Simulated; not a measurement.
# Which axis? Three views of Ga₂CdTe₄

Ga₂CdTe₄, tetragonal, space group I4̄ (No. 82); a = 6.023 Å and c = 11.680 Å. This is the relaxed structure, by LDA.

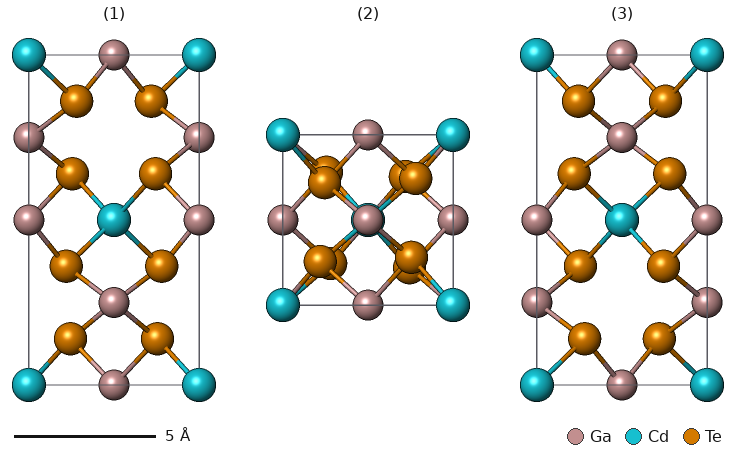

## Exercises

1. Which panel looks down c?

## Answers

1. Panel (2). Down c the outline of a tetragonal cell is a square, 6.02 Å on a side. The other two show rectangles of 6.02 by 11.68 Å.

Atoms that lie behind one another merge in such a view: the 27 balls drawn show at 20 places down a, 20 places down b and 17 places down c.

Run time: 19 s on 8 threads of Intel Xeon 6975P-C (Granite Rapids), shared host (cell relaxation, LDA, CdGa2Te4, 7 atoms, k-mesh 6×6×6, cutoff 420 eV).
